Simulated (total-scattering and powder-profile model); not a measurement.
# Preferred orientation in the powder pattern of MgH₂SeO₅

MgH₂SeO₅ in the monoclinic space group C2/c, with a = 7.039 Å, b = 8.241 Å, c = 7.783 Å and β = 116.2° (computed by DFT). The lines were simulated for Mo Kα₁ and Kα₂ radiation, once for crystallites that point in all directions alike and once for a sample with a preferred orientation. Lines that stand closer than their width are drawn as one, and each pattern is scaled to its own strongest.

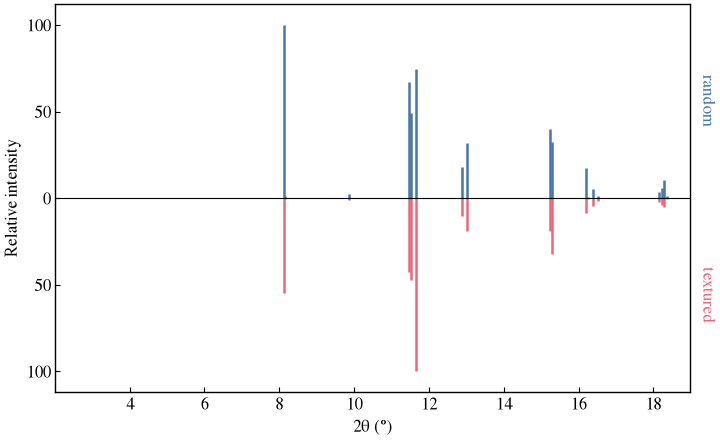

(110) at 8.1° changes most, from 100 % to 55 % of the strongest peak. The texture follows the March–Dollase function with parameter 0.7, under 1: crystallites lie mostly with (001) planes parallel to the sample's surface, as plates do, and reflections of planes near to them gain. All lines stay in place. Only the intensities mislead, for instance when they are used to find atomic positions or phase fractions. The run says nothing on whether this crystal structure is the stable one.
